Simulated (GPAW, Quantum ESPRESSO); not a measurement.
The S K edge of atom 1 in BeS (F-43m), with 4 Be at 2.10 Å (tetrahedral, site symmetry -43m), was computed in 2 ways: full core hole (charged cell) and no core hole. Program and functional: Quantum ESPRESSO XSpectra, LDA, Lorentzian half width 0.3 eV up to 4 eV, rising linearly to 2.5 eV at 25 eV; cells of 2 and 12 atoms (the run without a hole in the smaller).

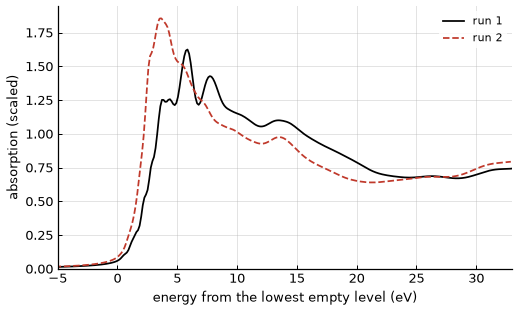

Each run is counted from its own lowest empty level or Fermi level and scaled to a mean of 1 over its first 20 eV. (XSpectra's own axis starts at xe0, in the gap; it has been shifted.)

The database entry behind the starting cell differs from later determinations by our own check (0.1 to 0.3 % short, probably kX units), so it need not match the best structure at ambient conditions.

Q: Which run is which?

Run 1: no core hole (area from −2 to 6 eV 4.9, main maxima 4.4 eV (1.26), 5.9 eV (1.62), 7.7 eV (1.43) and 13.5 eV (1.10)). Run 2: full core hole (charged cell) (area from −2 to 6 eV 7.0, main maxima 3.7 eV (1.86) and 13.5 eV (0.98)). With each curve scaled to its own mean, the area from −2 to 6 eV with the hole is 7.0 against 4.9, and the centre of weight from −1 to 20 eV moves by -1.1 eV: the hole pulls the absorber's empty states down.

Measured cost of this study's runs, whether or not they are used above (LDA, BeS, cutoff 44 Ry), on shared hosts:

| program | run | atoms | k-mesh | core hole | hardware | wall time |
| --- | --- | --- | --- | --- | --- | --- |
| Quantum ESPRESSO's pw.x | SCF | 2 | 9×9×9 | – | 4 MPI ranks of Arm Neoverse V2 | 2 s |
| Quantum ESPRESSO's xspectra.x | a stored spectrum broadened anew | 2 | 8×8×8 | – | 1 thread of Arm Neoverse V2 | 4 s |
| Quantum ESPRESSO's pw.x | SCF | 12 | 4×3×4 | FCH | 4 MPI ranks of Arm Neoverse V2 | 26 s |
| Quantum ESPRESSO's xspectra.x | a stored spectrum broadened anew | 12 | 5×4×5 | FCH | 1 thread of Arm Neoverse V2 | 3 s |

Each time is that of one step. Some steps read the files of earlier runs, which need not all be listed here.

[Hosts, paths, dates, database ids (printed as entryN), source tags and the programs' standing remarks are cut or masked in the printed files.]

[Lists of maxima count a maximum above −3 eV only where it reaches 4 % of the highest in the window and stands out from its surroundings by 2 % of it (1.5 % where it reaches 55 %); shoulders and weaker maxima are passed over, and of the rest the first, up to two pre-edge ones and the few strongest are named.]

[This study's Quantum ESPRESSO runs used version 7.5.]
